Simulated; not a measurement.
# Single-point calculation of LiPt

System: LiPt (P-6m2, 2 atoms in the cell).
Method: DFT r2SCAN, spin-orbit coupling, plane waves, PAW.

The structure derives from an entry of the Crystallography Open Database. It belongs to a series of runs on one base structure; here: spin-orbit coupling: topological invariants. Figures and captions count atoms from 1; the log counts them from 0 in places.

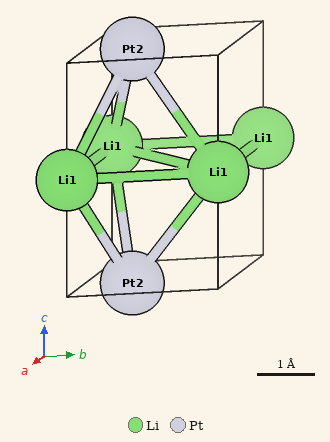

Figure 1. The structure as given in the input (ball-and-stick view of the cell of the calculation, seen slightly off an axis; atoms are numbered from 1 in the order of the input). An atom can appear more than once, as a periodic image.

## Key numbers

| quantity | value |
| --- | --- |
| outcome | converged |
| space group (tolerance 0.01 Å) | P-6m2 (187) |
| electrons treated | 21 |
| free energy | −12718.2291 eV |
| Fermi energy | 14.084 eV |
| gap on the k-point mesh | none (metallic) |
| net moment of the cell | 0.00 μB |
| integrated absolute moment | 0.00 μB |
| pressure | 1.17 GPa |
| largest force (length of the vector) | under 0.001 eV/Å |
| hardware | 4 threads of Arm Neoverse V2, 24 GiB of memory available, shared host |
| wall time | 5 min (CPU time 20 min) |
| peak memory | 0.91 GiB |

## Input
```yaml
crystal:
  lattice:
    - [2.7280021636, 0.0, 0.0]
    - [-1.3640010818, 2.3625191753, 0.0]
    - [0.0, 0.0, 4.2260015415]
  atoms:
    - { symbol: Li, position: [0.0, 0.0, 0.5] }
    - { symbol: Pt, position: [0.6666666667, 0.3333333333, 0.0] }
basis:
  ecutwfc: 500
  ecutrho_ratio: 4
kpoints:
  mp_grid: { grid: [8, 8, 4] }
hamiltonian:
  xc: r2scan
scf:
  occupations: { method: gaussian, width: 0.05 }
output:
  forces: true
  stress: true
  eigenvalues: true
  populations: true
  topological_invariants: true
magnetization:
  noncollinear: true
  spin_orbit: true
```

Launched with:
```bash
dft run input.yaml --threads 4 --pin off --max-ram 9216MiB --backend cpu --events-out ev --progress --plain --runs-dir out
```

## The program's output
```
band count auto-derived: 32 (N_el = 21.0; filled up to band 21; 30 without output.topological_invariants, output.pair_interaction, output.eigenstates.de_dk, output.active_space.bands or, under a hybrid functional, output.transmission)
Engine: dft, aarch64-unknown-linux-gnu
Pseudopotentials: kind: paw_fr
Pseudopotential: Li, paw_fr, valence charge 3, recommended cutoff 500 eV (meta_gga), Li.paw#standard-fr
Pseudopotential: Pt, paw_fr, valence charge 18, recommended cutoff 500 eV (meta_gga), Pt.paw#standard-fr
Functional definition: r2SCAN
  parameter k0 = 0.174
  parameter k1 = 0.065
  parameter a1 = 4.9479
  exchange = r2scan_x(k0 = k0, k1 = k1, a1 = a1)
  correlation = r2scan_c
non-collinear run that drives no moment, with spin-orbit: no starting moment large enough to seed its density (crystal.atoms[].spin), no starting occupations that ask for one, no magnetisation constraint and no magnetic field, so the semilocal B_xc is pinned to zero
Crystal: 2 atoms, lattice volume = 27.236 Å³
Basis set: ecut = 500 eV, 687 PW (Γ), exchange–correlation on 80×80×128 points (64 copies of the dense FFT grid, shifted against one another)
Bands: 32, of which v1, the nominal top of the filled ones, is band 21 counted from 1 (20 counted from 0)
Symmetry: 12 space group operations + 12 with time reversal
Magnetic group: BNS 187.210 (UNI 1440), of the structure as read, at distance tolerance 3.0e-5 Å
k-points: 30 of 256 (time reversal used)
Projection manifold: j_resolved (fully-relativistic pseudo-atomic orbitals)
Non-local potential: Li, projectors of the file, l = 0: 3, l = 1: 4, l = 2: 2
Non-local potential: Pt, projectors of the file, l = 0: 3, l = 1: 4, l = 2: 4, l = 3: 2
PAW form: soft (Blöchl's): semilocal exchange-correlation on the pseudo side does not see the compensation charge
PAW frozen core: Pt, regenerated for the run's functional (the file was generated under x = pbe(κ = 0.804, μ = 0.2195149727645171), c = pbe(β = 0.06672455060314922))
PAW one-centre angular grid: Li, 302 points (default); XC on 329 of its mesh's 2665 points in the sphere
PAW one-centre angular grid: Pt, 590 points (default); XC on 160 Gauss nodes
Initial density: superposition of atomic densities (chi_scale 0.1, normalization cell, long waves kept (reshape's long-wave potential 0.00 eV rms))
Initial wavefunctions: pseudopotential atomic-orbital guess
Functional: x = r2scan, c = r2scan; τ floored in thin density (d = 2e-4 eV/Å³)
SCF iter   1: F=—  HF=-12719.416812 eV  |F-HF|=—  |Δ(HF+E_count)|=         —  Δρ=1.21e-1  dr2=6.90e0  dr2_τ=5.83e-2  dr2_m=0.00e0 (ungated)  ethr=3.10e-3  |M|=0.00e0 ∫|m|=0.00e0 μB  |m|>n=0.0e0 m-floor=0.0e0 τ_xc=0.0e0  β_m=0.30  ⟨swp⟩=6.4  Hψ=4540  notcnv=0  defer=28
preconditioner: auto → none  [insulator: Δε(μ)=0.101 eV  Ē_g=11.857 eV  σ=0.050 eV  W_gap=0.85  n_scr=2 (ndim 8)  ℏωp=23.6 eV  f_vac=0.000  D(μ)=0.48/eV (n_scr^D=2)  ε∞_Penn≈5.0]
SCF iter   2: F=—  HF=-12718.314934 eV  |F-HF|=—  |Δ(HF+E_count)|=    1.10e0  Δρ=4.37e-2  dr2=6.96e-1  dr2_τ=1.04e-1  dr2_m=0.00e0 (ungated)  ethr=3.10e-3  |M|=0.00e0 ∫|m|=0.00e0 μB  |m|>n=0.0e0 m-floor=0.0e0 τ_xc=0.0e0  β_m=0.27  ⟨swp⟩=2.9  Hψ=2002  notcnv=0  defer=148
SCF iter   3: F=—  HF=-12718.201255 eV  |F-HF|=—  |Δ(HF+E_count)|=   1.14e-1  Δρ=2.18e-2  dr2=7.24e-2  dr2_τ=1.78e-3  dr2_m=0.00e0 (ungated)  ethr=3.10e-3  |M|=0.00e0 ∫|m|=0.00e0 μB  |m|>n=0.0e0 m-floor=0.0e0 τ_xc=0.0e0  β_m=0.57  ⟨swp⟩=2.1  Hψ=1319  notcnv=0  defer=160
SCF iter   4: F=—  HF=-12718.235608 eV  |F-HF|=—  |Δ(HF+E_count)|=   3.44e-2  Δρ=1.18e-2  dr2=4.87e-2  dr2_τ=7.69e-4  dr2_m=0.00e0 (ungated)  ethr=3.45e-4  |M|=0.00e0 ∫|m|=0.00e0 μB  |m|>n=0.0e0 m-floor=0.0e0 τ_xc=0.0e0  β_m=0.51  ⟨swp⟩=2.2  Hψ=1367  notcnv=0  defer=158
SCF iter   5: F=—  HF=-12718.230260 eV  |F-HF|=—  |Δ(HF+E_count)|=   5.35e-3  Δρ=3.77e-3  dr2=6.49e-3  dr2_τ=5.04e-5  dr2_m=0.00e0 (ungated)  ethr=2.32e-4  |M|=0.00e0 ∫|m|=0.00e0 μB  |m|>n=0.0e0 m-floor=0.0e0 τ_xc=0.0e0  β_m=0.67  ⟨swp⟩=2.1  Hψ=1182  notcnv=0  defer=152
SCF iter   6: F=—  HF=-12718.229090 eV  |F-HF|=—  |Δ(HF+E_count)|=   1.17e-3  Δρ=4.37e-4  dr2=4.74e-5  dr2_τ=3.90e-7  dr2_m=0.00e0 (ungated)  ethr=3.09e-5  |M|=0.00e0 ∫|m|=0.00e0 μB  |m|>n=0.0e0 m-floor=0.0e0 τ_xc=0.0e0  β_m=0.83  ⟨swp⟩=1.8  Hψ=1004  notcnv=0  defer=146
SCF iter   7: F=—  HF=-12718.229113 eV  |F-HF|=—  |Δ(HF+E_count)|=   2.24e-5  Δρ=1.80e-4  dr2=9.14e-6  dr2_τ=1.93e-7  dr2_m=0.00e0 (ungated)  ethr=2.26e-7  |M|=0.00e0 ∫|m|=0.00e0 μB  |m|>n=0.0e0 m-floor=0.0e0 τ_xc=0.0e0  β_m=0.78  ⟨swp⟩=2.5  Hψ=1278  notcnv=0  defer=146
SCF iter   8: F=—  HF=-12718.229111 eV  |F-HF|=—  |Δ(HF+E_count)|=   2.16e-6  Δρ=3.42e-5  dr2=2.67e-7  dr2_τ=3.78e-9  dr2_m=0.00e0 (ungated)  ethr=4.35e-8  |M|=0.00e0 ∫|m|=0.00e0 μB  |m|>n=0.0e0 m-floor=0.0e0 τ_xc=0.0e0  β_m=0.89  ⟨swp⟩=2.2  Hψ=1368  notcnv=0  defer=146
SCF iter   9: F=-12718.229111 eV  HF=-12718.229111 eV  |F-HF|=3.74e-9  |Δ(HF+E_count)|=   6.32e-8  Δρ=3.46e-6  dr2=3.94e-9  dr2_τ=1.52e-10  dr2_m=0.00e0 (ungated)  ethr=4.76e-10  |M|=0.00e0 ∫|m|=0.00e0 μB  |m|>n=0.0e0 m-floor=0.0e0 τ_xc=0.0e0  ⟨swp⟩=9.8  Hψ=4459  notcnv=0
Converged-ψ floor refinement (derivative, response, wavefunction or occupation consumer): ⟨swp⟩=5.0  Hψ=6532  notcnv=0
SCF 1 converged in 9 iterations: F = -12718.229111 eV  dr2 = 3.94e-9
  greatest PAW one-centre occupation: 1.000 electrons in one spin orbital (limit 2), on the Pt atom at site 1 (counted from 0), in its partial waves of l = 0
```

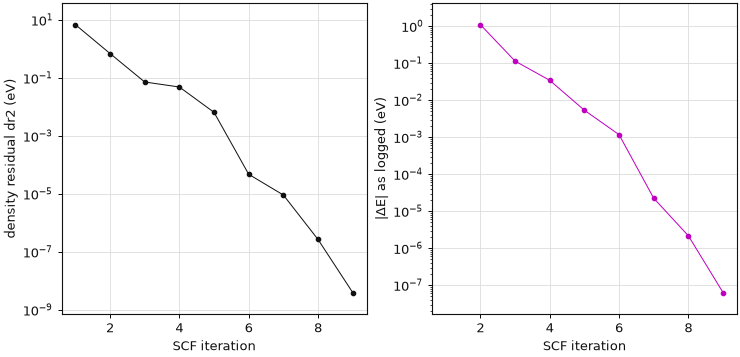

Figure 2. Convergence of the self-consistent field: density residual dr2 and size of the energy change against the SCF iteration. The residual falls at every step.

```
NSCF: frozen V_eff on 40 k-points
SCF converged after 9 iterations
Magnetization: |M| = 0.0000 μB,  M = (+0.0000, +0.0000, +0.0000) μB
Absolute magnetization: 0.0000 μB (∫|m|)
  site 0: m = (+0.0000, +0.0000, +0.0000) μB, |m| = 0.0000 μB  (R = 1.09 Å)
  site 1: m = (+0.0000, +0.0000, +0.0000) μB, |m| = 0.0000 μB  (R = 1.09 Å)
Free energy (F): -12718.229111 eV
Harris-Foulkes:  -12718.229111 eV  (|F-HF|=3.74e-9)
Internal energy: -12718.223726 eV  (E = F + TS)
E sigma→0 (E₀):  -12718.226418 eV
Entropy (-TS):   -0.005384 eV (-2.692 meV/atom)
Fermi energy:    14.084490 eV
--- Per-component energies (eV) ---
  E_band       = -368.108639
  E_kinetic    = 662.104781
  E_local      = -2406.908615  (includes V_loc(G=0)·N_el)
  E_nonlocal   = 156.243236
  E_hartree    = 930.788001
  E_xc         = -261.949911
  E_vxc        = -355.227098  (∫ρ·V_xc dr)
  E_paw        = -9468.590236  (= ΣΔE_a)
  E_vpaw       = -309.026947  (= ΣTr[D̂ρ^β])
  E_aug_tail   = 0.000059  (compensation charges beyond the density's cutoff)
  E_vtau       = 23.128860  (kinetic-family band-sum trace: ∫τ·v_τ [+ j·A + Jᵃ·Aᵃ] dr)
  E_ewald      = -2329.662565
  E_core_change = -0.248476  (= ΣΔE_core)
  E_smearing   = -0.005384  (= −TS)
  E_closure    = -0.000000  (closes the sum)
  Σ components = -12718.229111   (vs F -12718.229111, Δ=0.00e0)
--- Forces (eV/Å), atoms counted from 1 ---
  atom   1  Li    -0.00000000     0.00000000     0.00000000
  atom   2  Pt    -0.00000000    -0.00000000     0.00000000
  max |Σ_I F_I| component: 9.83e-18 eV/Å
--- Stress (GPa, compression-positive) ---
        2.395949       0.000000       0.000000
        0.000000       2.395949       0.000000
        0.000000       0.000000      -1.284137
  P = ⅓ Tr σ = 1.1693 GPa (11.693 kbar)
--- Band table (eV; the first three rows and the last of 30) ---
  k-point 0: bands = ["-86.0820", "-86.0820", "-50.5980", "-50.5980", "-35.7791", "-35.7791", "-35.6664", "-35.6664", "-33.3424", "-33.3424", "5.4038", "5.4038", "8.9707", "8.9707", "10.0128", "10.0128", "11.2181", "11.2181", "12.7986", "12.7986", "13.4791", "13.4791", "14.2251", "14.2251", "21.8313", "21.8313", "30.7018", "30.7018", "31.8029", "31.8029", "31.9863", "31.9863"]
  k-point 1: bands = ["-86.0820", "-86.0820", "-50.5981", "-50.5981", "-35.7829", "-35.7829", "-35.6664", "-35.6664", "-33.3379", "-33.3379", "5.5222", "5.5222", "9.3258", "9.3258", "10.0171", "10.0184", "11.2254", "11.2254", "12.6030", "12.6030", "13.0739", "13.0739", "13.4476", "13.4504", "23.7894", "23.7894", "30.4973", "30.4973", "31.8546", "31.8546", "31.8977", "31.9251"]
  k-point 2: bands = ["-86.0820", "-86.0820", "-50.5982", "-50.5982", "-35.7866", "-35.7866", "-35.6664", "-35.6664", "-33.3334", "-33.3334", "5.6397", "5.6397", "10.0228", "10.0228", "10.1349", "10.1349", "11.2327", "11.2327", "11.2588", "11.2588", "12.8257", "12.8257", "13.4193", "13.4193", "26.5316", "26.5316", "29.5357", "29.5357", "31.0710", "31.0710", "31.7061", "31.7061"]
  k-point 29: bands = ["-86.0458", "-86.0458", "-50.7016", "-50.7012", "-36.0886", "-36.0865", "-35.8461", "-35.8455", "-33.2950", "-33.2950", "9.1578", "9.2112", "9.3720", "9.5135", "10.5017", "10.5945", "11.2086", "11.2329", "12.0793", "12.1296", "16.6118", "16.6203", "19.4510", "19.6207", "19.7147", "19.8917", "20.8078", "20.9307", "23.5066", "23.7325", "27.1820", "27.4167"]
--- Löwdin populations: 2 sites ---
  site symbol       q [e]
     0     Li      2.5406
     1     Pt     18.2498
  spilling = 0.009979 (of n_electrons = 21.000000)
--- Topological invariants of the lowest 21 bands, as many as the electrons (of this functional, at the state reached) ---
  no Z2 indices: the filled and the empty bands touch
  bands 21 and 22 are not found separated in these cells of the mesh, within one of each symmetry-equivalent set of those that the search began with, neighbours on one line: 35
    smallest gap kept 0 eV, known to 2.8e-4 eV, at k = (0.3750, 0.6250, 0.0000) in reciprocal vectors, cells: 35
  smallest direct gap kept (no minimum is searched for): 0 eV, known to 2.8e-4 eV, at k = (0.0000, 0.3750, 0.0000) in reciprocal vectors
  plane       ν
  k1 = 0      –   in a cell that reaches it, or an image of one, bands 21 and 22 touch: smallest gap kept 0 eV, known to 2.8e-4 eV, at k = (0.0000, 0.3750, 0.0000) in reciprocal vectors
  k1 = 1/2    –   in a cell that reaches it, or an image of one, bands 21 and 22 touch: smallest gap kept 0 eV, known to 2.8e-4 eV, at k = (0.0000, 0.6250, 0.0000) in reciprocal vectors
  k2 = 0      –   in a cell that reaches it, or an image of one, bands 21 and 22 touch: smallest gap kept 0 eV, known to 2.8e-4 eV, at k = (0.0000, 0.3750, 0.0000) in reciprocal vectors
  k2 = 1/2    –   in a cell that reaches it, or an image of one, bands 21 and 22 touch: smallest gap kept 0 eV, known to 2.8e-4 eV, at k = (0.0000, 0.6250, 0.0000) in reciprocal vectors
  k3 = 0      –   in a cell that reaches it, or an image of one, bands 21 and 22 touch: smallest gap kept 0 eV, known to 2.8e-4 eV, at k = (0.0000, 0.3750, 0.0000) in reciprocal vectors
  k3 = 1/2    –   in a cell that reaches it, or an image of one, bands 21 and 22 touch: smallest gap kept 0 eV, known to 2.8e-4 eV, at k = (0.0000, 0.2500, 0.5000) in reciprocal vectors
```
